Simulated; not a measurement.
EuGe2: single-point calculation

System: EuGe2 (P-3m1, 3 atoms in the cell).
Method: DFT PBE+U, scalar-relativistic, plane waves, PAW, Ueff = 6 eV on Eu f, spin-polarised.

The structure derives from a Materials Project entry. Figures and captions count atoms from 1; the log counts them from 0 in places.

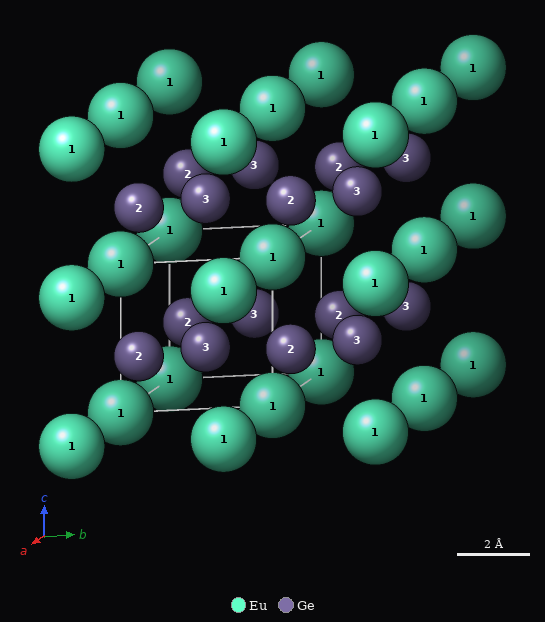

Fig. 1: The structure as given in the input (spheres-only view of the cell of the calculation, repeated 2 × 2 × 2, seen slightly off an axis; atoms are numbered from 1 in the order of the input).

Input file
```yaml
crystal:
  lattice:
    - [4.3582520061, 0.0, 0.0]
    - [-2.1791260031, 3.7743569534, 0.0]
    - [0.0, 0.0, 4.2906274501]
  atoms:
    - { symbol: Eu, position: [0.0, 0.0, 0.0], spin: 7.0 }
    - { symbol: Ge, position: [0.6666666667, 0.3333333333, 0.51573293] }
    - { symbol: Ge, position: [0.3333333333, 0.6666666667, 0.48426707] }
basis:
  ecutwfc: 420
  ecutrho_ratio: 4
kpoints:
  mp_grid: { grid: [6, 6, 6] }
hamiltonian:
  xc: pbe
  hubbard: { sites: [{ species: Eu, l: f, u_eff: 6.0 }] }
scf:
  occupations: { method: gaussian, width: 0.05 }
  lower_state_search: "off"
output:
  forces: true
  stress: true
  eigenvalues: true
  populations: true
  hubbard: { sites: [{ species: Eu, l: f }] }
magnetization:
  spin_polarized: true
checkpoint:
  read: start.run
  write: ck
  compress: false
  write_wavefunctions: false
  write_every: 100000
```

Launched with:
```bash
dft run input.yaml --threads 4 --pin off --max-ram 6144MiB --backend cpu --events-out ev --progress --plain --runs-dir out
```

The program's output
```
Eu: projections on atomic orbitals take those of the free atom [Kr 4d10] 4f7 5s2 5p6 5d0 6s2, of charge +0.00 (hamiltonian.pseudopotentials.projection_atoms); the dataset's partial waves leave at most 1.0e-3 of an orbital's norm unspanned inside its sphere
Ge: projections on atomic orbitals take those of the free atom [Ar] 3d10 4s2 4p2, of charge +0.00 (hamiltonian.pseudopotentials.projection_atoms); the dataset's partial waves leave at most 1.2e-6 of an orbital's norm unspanned inside its sphere
Engine: dft, aarch64-unknown-linux-gnu
Pseudopotentials: kind: paw
Pseudopotential: Eu, paw, valence charge 17, recommended cutoff 420 eV (normal), Eu.paw
Pseudopotential: Ge, paw, valence charge 14, recommended cutoff 420 eV (normal), Ge.paw
Functional definition: PBE
  parameter kappa = 0.804
  parameter beta = 0.06672455060314922
  exchange = pbe_x(kappa = kappa, mu = beta*pi^2/3)
  correlation = pbe_c(beta = beta)
Crystal: 3 atoms, lattice volume = 70.579 Å³
Basis set: ecut = 420 eV, 1377 PW (Γ), exchange–correlation on 60×60×60 points (8 copies of the dense FFT grid, shifted against one another)
Bands: 32, of which v1, the nominal top of the filled ones, is band 23 counted from 1 (22 counted from 0)
Symmetry: 12 space group operations
Space group: P-3m1 (ITA 164), of the structure as read, at distance tolerance 4.1e-5 Å
Magnetic group: BNS 164.85 (UNI 1315), of the structure as read, at distance tolerance 4.1e-5 Å
k-points: 34 of 216
Non-local potential: Eu, projectors of the file, l = 0: 3, l = 1: 2, l = 2: 2, l = 3: 3
Non-local potential: Ge, projectors of the file, l = 0: 2, l = 1: 2, l = 2: 3, l = 3: 1
PAW form: soft (Blöchl's): semilocal exchange-correlation on the pseudo side does not see the compensation charge
PAW one-centre angular grid: Eu, 590 points (default); XC on 64 Gauss nodes
PAW one-centre angular grid: Ge, 590 points (default); XC on 64 Gauss nodes
Initial density: read from a saved state, or passed on in memory by an earlier SCF of this step, an earlier step, the calling program or the single point that the run made first
Starting moments: Σ|m| = 7 μB on 1 of 3 sites; this step starts from the density that it was given
Initial wavefunctions: pseudopotential atomic-orbital guess
Functional: x = pbe(κ = 0.804, μ = 0.2195149727645171), c = pbe(β = 0.06672455060314922)
iter 1 solved again at ethr=9.06e-5 eV; its pass at ethr=3.10e-3 eV (dr2=4.08e-2 eV) is discarded
SCF iter   1: F=—  HF=-17357.623920 eV  |F-HF|=—  |Δ(HF+E_count)|=         —  Δρ=2.35e-3 (↑1.85e-3 ↓2.35e-3)  dr2=4.02e-2  dr2_m=1.46e-4  M=7.027 μB ∫|m|=7.126 μB  β_m=0.30  ethr=9.06e-5  ⟨swp⟩=1.6  Hψ=11588  notcnv=0
preconditioner: auto → Kerker (q_TF=auto, 2.531 Å⁻¹)  [metal: Δε(μ)=0.003 eV  Ē_g=20.437 eV  σ=0.050 eV  W_gap=0.04  n_scr=20 (ndim 8)  ℏωp=29.0 eV  f_vac=0.000  D(μ)=1.65/eV (n_scr^D=8)]
spin=Collinear: Kerker preconditioning applied to the charge; magnetization (m = ρ↑ − ρ↓) channel mixes plain (no charge-response kernel on spin).
SCF iter   2: F=—  HF=-17357.619764 eV  |F-HF|=—  |Δ(HF+E_count)|=   4.16e-3  Δρ=1.95e-3 (↑1.51e-3 ↓1.95e-3)  dr2=2.87e-2  dr2_m=8.60e-5  M=7.031 μB ∫|m|=7.127 μB  β_m=0.46  ethr=8.93e-5  ⟨swp⟩=1.5  Hψ=2232  notcnv=0
SCF iter   3: F=—  HF=-17357.611254 eV  |F-HF|=—  |Δ(HF+E_count)|=   8.51e-3  Δρ=6.94e-4 (↑6.94e-4 ↓6.83e-4)  dr2=3.97e-3  dr2_m=3.88e-5  M=7.052 μB ∫|m|=7.134 μB  β_m=0.53  ethr=6.38e-5  ⟨swp⟩=2.3  Hψ=3176  notcnv=0
SCF iter   4: F=—  HF=-17357.610069 eV  |F-HF|=—  |Δ(HF+E_count)|=   1.18e-3  Δρ=3.66e-4 (↑3.11e-4 ↓3.66e-4)  dr2=2.51e-4  dr2_m=1.27e-5  M=7.069 μB ∫|m|=7.141 μB  β_m=0.71  ethr=8.82e-6  ⟨swp⟩=2.5  Hψ=3631  notcnv=0  defer=9
SCF iter   5: F=—  HF=-17357.610126 eV  |F-HF|=—  |Δ(HF+E_count)|=   5.67e-5  Δρ=1.51e-4 (↑1.51e-4 ↓1.38e-4)  dr2=4.79e-5  dr2_m=2.95e-6  M=7.072 μB ∫|m|=7.142 μB  β_m=0.76  ethr=5.57e-7  ⟨swp⟩=2.2  Hψ=3355  notcnv=0  defer=11
SCF iter   6: F=—  HF=-17357.610132 eV  |F-HF|=—  |Δ(HF+E_count)|=   6.96e-6  Δρ=3.61e-5 (↑3.61e-5 ↓3.16e-5)  dr2=2.65e-6  dr2_m=8.44e-8  M=7.074 μB ∫|m|=7.143 μB  β_m=0.69  ethr=1.06e-7  ⟨swp⟩=2.0  Hψ=3654  notcnv=0  defer=11
SCF iter   7: F=—  HF=-17357.610132 eV  |F-HF|=—  |Δ(HF+E_count)|=   4.57e-7  Δρ=2.35e-5 (↑2.35e-5 ↓1.88e-5)  dr2=6.23e-7  dr2_m=8.01e-8  M=7.074 μB ∫|m|=7.143 μB  β_m=0.84  ethr=5.89e-9  ⟨swp⟩=2.0  Hψ=3638  notcnv=0  defer=11
SCF iter   8: F=-17357.610133 eV  HF=-17357.610133 eV  |F-HF|=2.23e-8  |Δ(HF+E_count)|=   5.83e-7  Δρ=4.95e-6 (↑4.95e-6 ↓3.69e-6)  dr2=3.57e-8  dr2_m=3.28e-9  M=7.074 μB ∫|m|=7.143 μB  ethr=2.22e-10  ⟨swp⟩=4.4  Hψ=9821  notcnv=0
SCF 1 converged in 8 iterations: F = -17357.610133 eV  dr2 = 3.57e-8
  greatest PAW one-centre occupation: 1.000 electrons in one spin orbital (limit 2), on the Eu atom at site 0 (counted from 0), in its partial waves of l = 0
SCF converged after 8 iterations
Magnetization: 7.0736 μB (26.0368 up, 18.9632 down)
Absolute magnetization: 7.1438 μB (∫|ρ↑−ρ↓|, with the PAW one-centre terms)
Spin contamination: 0.0203 ħ² per cell (⟨S²⟩ above its minimum at these occupations)
Per-site moments (μB) at R_I (Å): [(6.908332262044705, 1.3460871879676326), (-0.009943611806418626, 1.0394411313624183), (-0.009943611806418352, 1.0394411313624183)]
Free energy (F): -17357.610133 eV
Harris-Foulkes:  -17357.610133 eV  (|F-HF|=2.23e-8)
Internal energy: -17357.608207 eV  (E = F + TS)
E sigma→0 (E₀):  -17357.609170 eV
Entropy (-TS):   -0.001926 eV (-0.642 meV/atom)
Fermi energy:    11.297618 eV
--- Per-component energies (eV) ---
  E_band       = -232.255134
  E_kinetic    = 575.711866
  E_local      = -6446.603988  (includes V_loc(G=0)·N_el)
  E_nonlocal   = 1312.199257
  E_hartree    = 2763.606532
  E_xc         = -329.570444
  E_vxc        = -333.688838  (∫ρ·V_xc dr)
  E_hubbard    = 0.182427  (on-site DFT+U / exact-exchange correction)
  E_vhub       = -20.512409  (the Hubbard potential's part of the band-sum identity)
  E_paw        = -10427.475814  (= ΣΔE_a)
  E_vpaw       = -846.577928  (= ΣTr[D̂ρ^β])
  E_aug_tail   = 0.000593  (compensation charges beyond the density's cutoff)
  E_ewald      = -4805.658636
  E_smearing   = -0.001926  (= −TS)
  E_closure    = -0.000000  (closes the sum)
  Σ components = -17357.610133   (vs F -17357.610133, Δ=0.00e0)
--- Forces (eV/Å), atoms counted from 1 ---
  atom   1  Eu     0.00000000    -0.00000000     0.00000000
  atom   2  Ge    -0.00000000    -0.00000000     0.00737406
  atom   3  Ge     0.00000000     0.00000000    -0.00737406
  max |Σ_I F_I| component: 4.21e-30 eV/Å
--- Stress (GPa, compression-positive) ---
        2.941770      -0.000000       0.000000
       -0.000000       2.941770       0.000000
       -0.000000       0.000000       3.075892
  P = ⅓ Tr σ = 2.9865 GPa (29.865 kbar)
--- Band table (eV; the first three rows and the last of 68) ---
  k-point 0 ↑: bands = ["-29.1563", "-13.3628", "-13.3628", "-13.2984", "-13.2844", "-13.2844", "-13.2510", "-13.2510", "-13.1811", "-13.1811", "-13.1362", "-8.0744", "-7.9652", "-7.9652", "-0.4170", "7.8336", "8.7745", "8.7745", "8.8173", "9.1152", "9.1152", "9.2250", "9.2250", "9.2934", "9.6023", "10.2368", "11.0956", "13.4904", "13.4904", "14.5471", "14.8762", "14.8762"]
  k-point 1 ↑: bands = ["-29.1555", "-13.3628", "-13.3628", "-13.2978", "-13.2845", "-13.2845", "-13.2508", "-13.2508", "-13.1815", "-13.1815", "-13.1357", "-8.1202", "-7.9615", "-7.9615", "-0.2526", "7.8449", "8.3782", "8.7176", "8.7176", "9.1436", "9.1436", "9.2936", "9.3815", "9.4344", "9.4344", "9.5585", "12.3459", "12.5808", "12.5808", "14.9656", "14.9656", "15.2963"]
  k-point 2 ↑: bands = ["-29.1535", "-13.3628", "-13.3628", "-13.2968", "-13.2847", "-13.2847", "-13.2503", "-13.2503", "-13.1823", "-13.1823", "-13.1345", "-8.2089", "-7.9541", "-7.9541", "0.1058", "6.9504", "8.4077", "8.6583", "8.6583", "9.1717", "9.2118", "9.2118", "9.2942", "9.3309", "9.8750", "9.8750", "11.6814", "11.6814", "13.7878", "13.7878", "13.9221", "14.5832"]
  k-point 33 ↓: bands = ["-26.0206", "-13.4688", "-13.3585", "-13.3585", "-13.2926", "-13.2365", "-13.2365", "-13.1725", "-13.1648", "-13.1648", "-13.1444", "-5.8929", "-5.7446", "-5.7446", "2.3432", "2.3432", "7.3813", "9.5854", "9.5854", "13.9271", "13.9271", "14.2815", "17.3245", "17.3551", "17.6182", "17.6182", "18.4788", "18.4788", "19.8191", "19.8191", "19.8781", "19.9148"]
Occupation matrices written to [file]
--- Löwdin populations: 3 sites ---
  site symbol       q [e]    m [muB]
     0     Eu     16.8789     7.1025
     1     Ge     14.0332    -0.0162
     2     Ge     14.0332    -0.0162
  spilling = 0.001217 (of n_electrons = 45.000000)
--- Occupation matrices: 1 shell (run DFT+U table (all-electron-ortho-atomic); ε = 9.78e-4) ---
  Eu0 f_4F: site group D3d (-3m)
  Eu0 f_4F up     Tr n = 6.9489  λ = 0.988 0.988 0.993 0.994 0.994 0.995 0.997  [2× z(x2-y2) 0.50 Eu(1.00) | 3× xz2 0.33 Eu(0.67) | z3 0.84 A2u(1.00) | x(x2-3y2) 1.00 A1u(1.00)]
  Eu0 f_4F dn     Tr n = 0.0102  λ = 0.001 0.001 0.001 0.001 0.002 0.002 0.002  [7× z3 0.14 Eu(0.57)]
  Tr n, λ and their labels are of the run-group-symmetrised matrices; stabiliser: 12 of 24 elements of G0×{1,Θ} (closed), max defect 3.9e-15 at τ = 2.1e-4
```

File populations.tsv
```
# site	symbol	l	j	q_up	q_dn
# orbitals = lowdin
# n_electrons = 45.000000
# spilling = 0.001217
# projection_atom_Eu: [Kr 4d10] 4f7 5s2 5p6 5d0 6s2
# projection_atom_Ge: [Ar] 3d10 4s2 4p2
0	Eu	0_5S	-	0.974489	0.978557
0	Eu	0_6S	-	0.167824	0.151095
0	Eu	1_5P	-	2.989607	2.982128
0	Eu	2_5D	-	0.903650	0.762978
0	Eu	3_4F	-	6.955108	0.013433
1	Ge	0_4S	-	0.680431	0.681906
1	Ge	1_4P	-	1.329905	1.344725
1	Ge	2_3D	-	4.998171	4.998049
2	Ge	0_4S	-	0.680431	0.681906
2	Ge	1_4P	-	1.329905	1.344725
2	Ge	2_3D	-	4.998171	4.998049
```

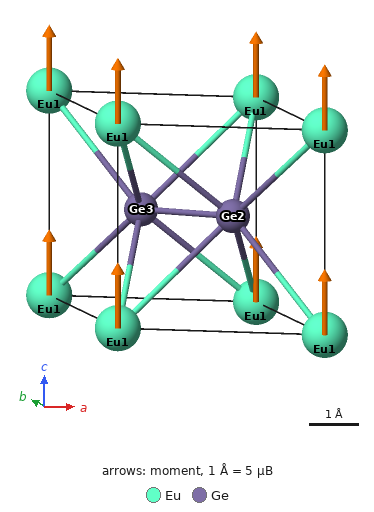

Fig. 2: Magnetic moments of the sites as orange arrows (ball-and-stick view of the cell of the calculation, seen slightly off an axis; atoms are numbered from 1 in the order of the input); small moments hardly show. The run is collinear, so the axis drawn is arbitrary. Site moments: Eu1 (6.91 μB). They are counted near the atoms and needn't add up to the moment of the cell.

Results in brief

- outcome: converged
- space group (tolerance 0.01 Å): P-3m1 (164)
- electrons treated: 45
- free energy: −17357.6101 eV
- Fermi energy: 11.298 eV
- gap on the k-point mesh: none (metallic)
- net moment of the cell: 7.07 μB
- integrated absolute moment: 7.14 μB
- pressure: 2.99 GPa
- largest force (length of the vector): 0.007 eV/Å
- hardware: 4 threads of Arm Neoverse V1, 24 GiB of memory available, shared host
- wall time: 4.1 s (CPU time 15 s)
- peak memory: 0.53 GiB

Remarks

DFT+U on an f shell has many self-consistent states, and spin–orbit coupling is left out here.
